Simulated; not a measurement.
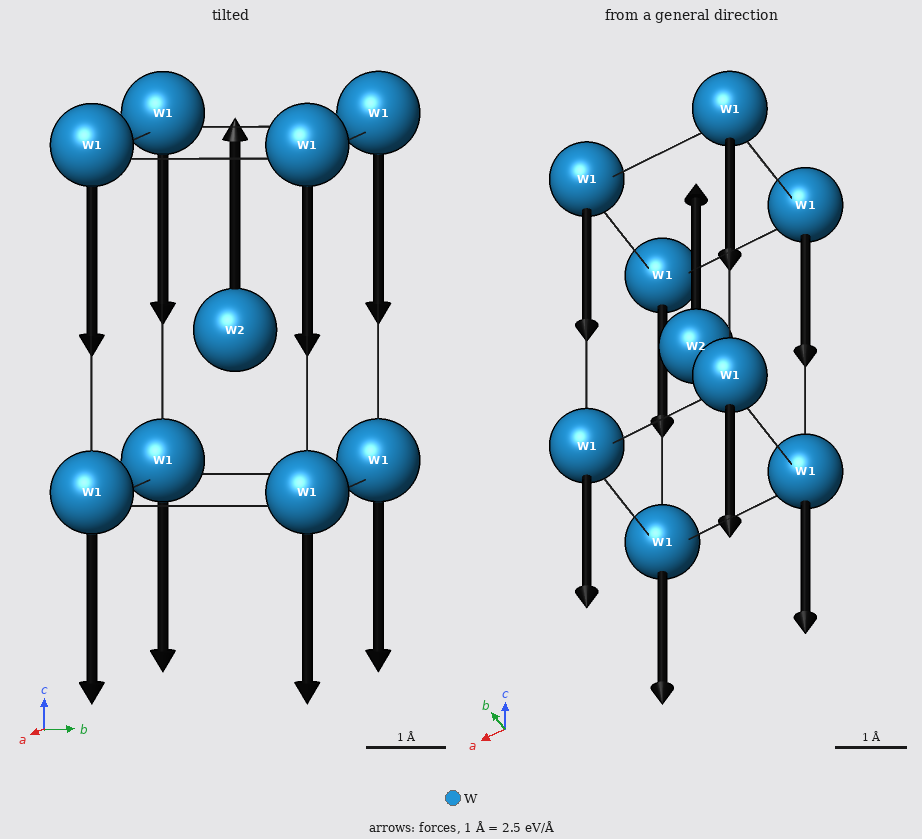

The image is a spheres-only drawing of a crystal, viewed slightly off an axis and from a general direction. The edges of the simulation cell are marked. The arrows are the computed forces on the atoms.

System: W. Computational set-up: unnamed code, DFT PBEsol, scalar-relativistic, plane waves, PAW, wavefunction cutoff 420 eV, k-mesh 24×24×14, Gaussian smearing of 0.15 eV, no spin polarisation.

Would an optimiser stop at this geometry?

No. The atoms still feel forces of up to about 5.6 eV/Å, far above a usual threshold of 0.01 to 0.03 eV/Å.

Where does the largest force act?

W1 and W2, about 5.6 eV/Å.

The structure comes from a measured structure from the Crystallography Open Database. The cell was then strained or its atoms displaced on purpose. The program was used for an electronic-structure calculation on it.

The PBEsol single point behind this (2 atoms in its input) took 37 s (wall time) on 2 threads of Intel Xeon at 2.5 GHz (Skylake/Cascade Lake), with a peak memory of 0.83 GiB. The host was shared, so the time is rough. The program was a development build.
